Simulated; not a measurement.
# Lattice dynamics of H4C (I-43m), part 3 of 3

Aim: the vibrations of H4C (I-43m), their spectra, and whether the structure is stable.

DFT LDA, scalar-relativistic, plane waves, PAW.

So far. Step 4 (Relaxing to small forces for the phonons): The largest force component left is 0.034 meV/Å and the pressure is -0.004 GPa, within the tolerances set. The cell now holds 7.69 Å³/atom. Step 5 (Zone-centre response): Before it was imposed, the acoustic sum rule was missed by 1.4e-4 eV/Å² and the charge sum rule by 3.2e-5 e. Small misses are needed for a sound result but don't prove that mesh and cutoff are converged. The relaxed cell has a = 4.252 Å (conventional setting).

**6. Phonons on a q mesh**

Stability and thermal properties need the whole zone. Linear response on a 4×4×4 q mesh gives force constants as far as a supercell of that size would, and the tensors from the zone-centre run are typed in so that the long-range dipole term is interpolated apart.

input.yaml

```yaml
crystal:
  lattice:
    - [-2.1259784733, 2.1259784733, 2.1259784733]
    - [2.1259784733, -2.1259784733, 2.1259784733]
    - [2.1259784733, 2.1259784733, -2.1259784733]
  atoms:
    - { symbol: H, position: [0.0, 0.0, 0.7012275935] }
    - { symbol: H, position: [0.7012275935, 0.0, 0.0] }
    - { symbol: H, position: [0.0, 0.7012275935, 0.0] }
    - { symbol: H, position: [0.2987724065, 0.2987724065, 0.2987724065] }
    - { symbol: C, position: [0.0, 0.0, 0.0] }
kpoints:
  mp_grid: { grid: [8, 8, 8] }
hamiltonian:
  xc: lda
scf:
  occupations: { method: fixed }
output:
  eigenvalues: true
phonons:
  method: dfpt
  qmesh: [4, 4, 4]
  temperatures: { t_max: 1000, t_step: 50 }
  qpath:
    path:
      - [[0.0, 0.0, 0.0], [0.5, -0.5, 0.5], [0.0, 0.0, 0.5], [0.0, 0.0, 0.0], [0.25, 0.25, 0.25], [0.5, -0.5, 0.5]]
      - [[0.25, 0.25, 0.25], [0.0, 0.0, 0.5]]
    npoints: 10
  non_analytic_term:
    high_frequency_dielectric_tensor: [[2.2037, 0.0, 0.0], [0.0, 2.2037, 0.0], [0.0, 0.0, 2.2037]]
    born_effective_charges:
      - { species: H, tensor: [[0.0662, -0.0363, 0.0363], [-0.0363, 0.0662, 0.0363], [0.0363, 0.0363, 0.0662]] }
      - { species: H, tensor: [[0.0662, 0.0363, 0.0363], [0.0363, 0.0662, -0.0363], [0.0363, -0.0363, 0.0662]] }
      - { species: H, tensor: [[0.0662, 0.0363, -0.0363], [0.0363, 0.0662, 0.0363], [-0.0363, 0.0363, 0.0662]] }
      - { species: H, tensor: [[0.0662, -0.0363, -0.0363], [-0.0363, 0.0662, -0.0363], [-0.0363, -0.0363, 0.0662]] }
      - { species: C, tensor: [[-0.2647, 0.0, 0.0], [0.0, -0.2647, 0.0], [0.0, 0.0, -0.2647]] }
    source: "zone-centre run at this cell"
```

The run is started by

```
$ dft run input.yaml --threads 4 --pin off --max-ram 7168MiB --backend cpu --events-out ev --progress --plain --runs-dir out
```

Numbers of over 12 decimals in the logs are rounded to 6 here.

What it wrote:

```text
Warning: phonons: the dynamical matrix that this run interpolates holds no multipole term above the dipole-dipole one, and a site of this crystal is no centre of inversion, so its interpolated transverse optical and acoustic branches and sound speeds can stay off near Gamma, and the density of states and the thermodynamics with them. What a run solves at a wave vector of phonons.qpoints, Gamma apart, where the deck admits one, is free of this, and under fd what a larger phonons.supercell samples
[...]
Crystal: 5 atoms, lattice volume = 38.436 Å³
Basis set: ecut = 420 eV, 767 PW (Γ), exchange–correlation on 50×50×50 points (8 copies of the dense FFT grid, shifted against one another)
Bands: 9, of which v1, the nominal top of the filled ones, is band 4 counted from 1 (3 counted from 0)
Symmetry: 24 space group operations
k-points: 29 of 512 (time reversal used)
[...]
SCF iter   1: F=—  HF=-306.403155 eV  |F-HF|=—  |Δ(HF+E_count)|=         —  Δρ=1.01e-2  dr2=1.91e-2  ethr=1.77e-3  ⟨swp⟩=3.7  Hψ=1337  notcnv=0  defer=65
[...]
SCF iter   8: F=-306.396188 eV  HF=-306.396188 eV  |F-HF|=3.52e-12  |Δ(HF+E_count)|=  6.91e-10  Δρ=2.11e-7  dr2=7.49e-12  ethr=1.00e-12  ⟨swp⟩=9.9  Hψ=1654  notcnv=0
SCF 1 converged in 8 iterations: F = -306.396188 eV  dr2 = 7.49e-12
[...]
NSCF: frozen V_eff on 29 k-points
[...]
DFPT response loops at q = (0, 0, 0) (fractional): preconditioner auto → none (the input reference at scf.mixing.eps_inf says where Resta's filter doesn't serve); β = 0.50; Broyden in place of MSR1
[...]
SCF converged after 8 iterations
Free energy (F): -306.396188 eV
[...]
Internal energy: -306.396188 eV  (E = F + TS)
E sigma→0 (E₀):  -306.396188 eV
Fermi energy:    -4.336834 eV
[...]
--- Band table (eV; the first three rows and the last of 29) ---
[...]
--- Phonons (Γ-DFPT): 2 representative perturbations + reference (Σ response iterations 7) ---
  ASR residual: 1.416e-4 → 0.000e0 eV/Å²; symmetrization residual: 3.736e-7 eV/Å²
  ASR residual per site (eV/Å²): 9.13e-5 9.13e-5 9.13e-5 9.13e-5 1.42e-4
[...]
--- Phonons (arbitrary-q DFPT): 8 irreducible q on the 4×4×4 mesh ---
  q = [0.0000, 0.0000, 0.0000] (star 1, of the zone-centre solve; hermiticity 1.53e-8, symmetrization 1.53e-15): -0.00 -0.00 -0.00 208.81 208.81 208.81 1236.42 1236.42 1236.42 1435.68 1435.68 2918.43 3058.99 3058.99 3058.99
  q = [0.0000, 0.0000, 0.2500] (star 12, 8 solved perturbations in 2828 linear systems a pass and spin channel, the states on 512 of 512 k-point pairs; hermiticity 1.29e-8, symmetrization 3.02e-8): -14.34 85.95 117.59 180.26 188.92 199.99 1233.83 1244.68 1246.31 1445.19 1455.73 2925.25 3059.15 3060.91 3061.43
[...]
sum rule: each row above includes the acoustic sum rule's correction from the zone centre's row sums; it moved no ω² by more than (5.24 cm⁻¹)²
  mesh force constants: q→R imaginary residual 1.44e-18; ASR residual 1.416e-4 → 0.000e0 eV/Å²; symmetrization residual 2.132e-14 eV/Å²
  interpolated dispersion: 63 rows × 15 modes
  density of states and harmonic sums: on the 20×20×20 q-mesh, interpolated from the force constants of a 4×4×4 supercell (with the dipole–dipole term of supplied tensors)
  largest difference from the sums on the solved wave vectors: F 5.62e-2 eV, S 7.55e-5 and C_V 1.93e-5 eV/K
  zero-point energy: 1.215673 eV/cell   skipped modes (ω ≤ 0): 10, of them read as no rigid motion or as one in doubt: 7 (1.050e-2 modes/cell left out, lowest -14.63 cm⁻¹)   left out of the sums: 7.25e-4 of the cell's modes: C_V's classical limit lies that fraction below 3 k_B per atom; for a crystal, a wire or a layer, F and S can be off by more, and a phonons.interpolated_qmesh denser along its periods is the remedy for the sampling
```

Wall time 63 s (4 threads of Arm Neoverse V2, shared host); peak memory 0.62 GiB; 4.1 min of CPU time.

This step gave:

| Item | Value |
| --- | --- |
| sum-rule residual before enforcement | 1.42e-4 eV/Å² |
| lowest frequency on the path | -14.63 cm⁻¹ |
| highest frequency on the path or at a solved wavevector | 3064 cm⁻¹ |
| lowest mode on the q mesh (acoustic modes at Γ apart) | -14.34 cm⁻¹ |

Frequencies (cm⁻¹) solved at each irreducible wavevector; negative means imaginary. Frequencies by wavevector, by row:

| q in reciprocal lattice units | star | mode 1 | mode 2 | mode 3 | mode 4 | mode 13 | mode 14 | mode 15 |
| --- | --- | --- | --- | --- | --- | --- | --- | --- |
| 0 0 0 | 1 | 0 | 0 | 0 | 208.8 | 3059 | 3059 | 3059 |
| 0 0 0.25 | 12 | -14.3 | 86 | 117.6 | 180.3 | 3059 | 3061 | 3061 |
| 0 0 -0.5 | 6 | 11.8 | 124.4 | 140.9 | 164.1 | 3059 | 3063 | 3063 |
| 0 0.25 0.25 | 24 | 67.4 | 117.3 | 149.6 | 151.9 | 3060 | 3061 | 3063 |
| 0.25 0.25 0.25 | 2 | 118.9 | 118.9 | 118.9 | 165.4 | 3061 | 3061 | 3061 |
| 0.25 0.25 -0.25 | 6 | 115.1 | 115.1 | 117.6 | 167.7 | 3061 | 3061 | 3062 |
| 0.25 -0.5 -0.5 | 12 | 120.7 | 124.2 | 134.8 | 139.9 | 3061 | 3062 | 3063 |
| -0.5 -0.5 -0.5 | 1 | 105.8 | 105.8 | 105.8 | 169.8 | 3063 | 3063 | 3063 |

Interpolated from a 4×4×4 q mesh, with the LO-TO term (at Γ the limit along the path; where Γ stands inside the path, tables give the limit on arrival). The phonon branches at the labelled points (cm⁻¹):

| point | branch 1 | branch 2 | branch 3 | branch 4 | branch 12 | branch 13 | branch 14 | branch 15 |
| --- | --- | --- | --- | --- | --- | --- | --- | --- |
| Γ | 0 | 0 | 0 | 209 | 2918 | 3059 | 3059 | 3059 |
| H | 106 | 106 | 106 | 170 | 2945 | 3063 | 3063 | 3063 |
| N | 12 | 124 | 141 | 164 | 2932 | 3059 | 3063 | 3063 |
| Γ | 0 | 0 | 0 | 209 | 2918 | 3059 | 3059 | 3059 |
| P | 119 | 119 | 119 | 165 | 2936 | 3061 | 3061 | 3061 |
| H | 106 | 106 | 106 | 170 | 2945 | 3063 | 3063 | 3063 |
| jump to P | 119 | 119 | 119 | 165 | 2936 | 3061 | 3061 | 3061 |
| N | 12 | 124 | 141 | 164 | 2932 | 3059 | 3063 | 3063 |

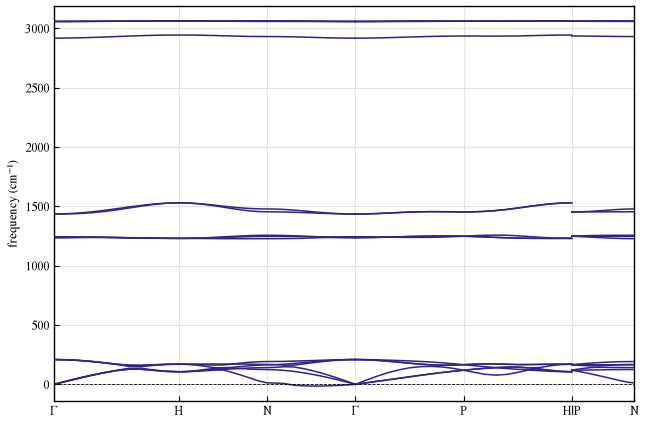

Phonon branches along the path.

The phonon density of states has structure finer than the step of the table below, so its rows give means over 200 cm⁻¹, whole bins alone (the curve runs from -12.5 to 3062 cm⁻¹). Peaks (cm⁻¹: height): 162.5: 0.0670, 1237.5: 0.0988, 1462.5: 0.0451, 2937.5: 0.0367.

Tetrahedra on a 20×20×20 mesh, mean over bins of 25 cm-1. Interpolated from a 4×4×4 q mesh. Table of phonon density of states by wavenumber; means over each step:

| wavenumber (cm⁻¹) | phonon density of states (1/cm⁻¹/cell) |
| --- | --- |
| 200 | 0.0241 |
| 400 | 0 |
| 600 | 0 |
| 800 | 0 |
| 1000 | 0 |
| 1200 | 0.015 |
| 1400 | 0.00875 |
| 1600 | 0.00125 |
| 1800 | 0 |
| 2000 | 0 |
| 2200 | 0 |
| 2400 | 0 |
| 2600 | 0 |
| 2800 | 1.0e-4 |

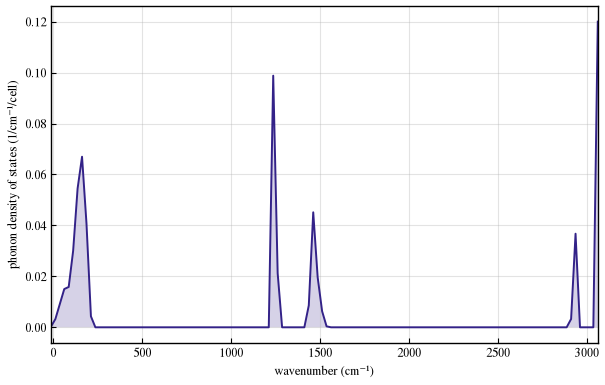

Phonon density of states, plotted against wavenumber.

The partial phonon density of states has structure finer than the step of the table below, so its rows give means over 200 cm⁻¹, whole bins alone (the curve runs from -24.7 to 3165 cm⁻¹). Peaks (cm⁻¹: height): C 135.8: 0.0185, 1239.3: 0.00763, 3065.1: 0.00476; H 175.9: 0.0387, 1239.3: 0.0416, 1460.0: 0.0269, 2924.6: 0.0162, 3065.1: 0.0470.

Phonopy on the run's constants, 19x19x19 mesh, Gaussian sigma 22.8 cm-1. Interpolated from a 4×4×4 q mesh. Partial phonon density of states against wavenumber; means over each step; values in 1/cm⁻¹/cell:

| wavenumber (cm⁻¹) | C | H |
| --- | --- | --- |
| 200 | 0.00699 | 0.0167 |
| 400 | 0 | 0 |
| 600 | 0 | 0 |
| 800 | 0 | 0 |
| 1000 | 0 | 0 |
| 1200 | 0.00230 | 0.0125 |
| 1400 | 3.0e-5 | 0.00853 |
| 1600 | 5.1e-7 | 0.00160 |
| 1800 | 0 | 0 |
| 2000 | 0 | 0 |
| 2200 | 0 | 0 |
| 2400 | 0 | 0 |
| 2600 | 0 | 0 |
| 2800 | 0 | 5.3e-4 |
| 3000 | 0.00128 | 0.0171 |

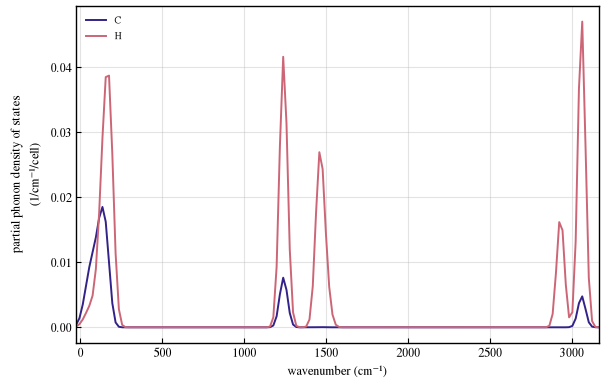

Partial phonon density of states against wavenumber.

Symmetry leaves 8 wavevectors to solve. The lowest mode among them, the acoustic zeros apart, lies at q = (0, 0, 0.25) and is imaginary, 14.3i cm⁻¹, so the energy falls along it.

**7. Outcome**

```
space group after relaxation (within 0.01 Å)            : I-43m
volume per atom                                         : 7.69 Å³
gap on the k-mesh                                       : 7.58 eV
highest optical mode at the zone centre (no LO-TO term) : 3059 cm⁻¹
top of the zone-centre spectrum with the field          : 3059 cm⁻¹
lowest optical zone-centre mode                         : 209 cm⁻¹
mean high-frequency dielectric constant                 : 2.20
mean static dielectric constant                         : 2.23
largest Born charge (third of the trace)                : -0.265 e
lowest mode on the q mesh (acoustic modes at Γ apart)   : -14.3 cm⁻¹
highest frequency on the path or at a solved wavevector : 3064 cm⁻¹
imaginary modes on the 4×4×4 q mesh                     : yes
```

**Reading.** Modes are clearly imaginary (beyond 10i cm⁻¹) at 1 of the 8 irreducible wavevectors, most at q = (0, 0, 0.25) (14.3i cm⁻¹), so this structure is not a minimum of the energy. Without the field, the optical modes at Γ span 209 to 3059 cm⁻¹. The highest mode in this list at Γ, 3059.0 cm⁻¹, is mostly motion of H (91 % of the kinetic energy). The macroscopic field leaves the top of the zone-centre spectrum where it is. Lattice motion raises the mean dielectric constant from 2.204 to 2.232. The strongest infrared line is at 1236 cm⁻¹. Averaged over orientations, the strongest Raman line at 532 nm and 300 K is at 2918 cm⁻¹. Molecules or layers are held here by dispersion, which a functional without a dispersion term lacks, so the volume and the soft modes are poorly fixed (LDA binds such crystals far too tightly, GGAs too loosely). The program warns that the interpolation holds no quadrupole term, so branches close to Γ can be off in this crystal. These are harmonic frequencies at zero temperature: anharmonic shifts, linewidths and thermal expansion are left out.

[Logs are printed without paths, hosts, clocks, repeated set-up lines and the standing remarks that a program may print on its own settings, such as how far it seeks lower states.]

[Hosts, paths, dates, database ids (printed as entryN), source tags and the programs' standing remarks are cut or masked in the printed files.]
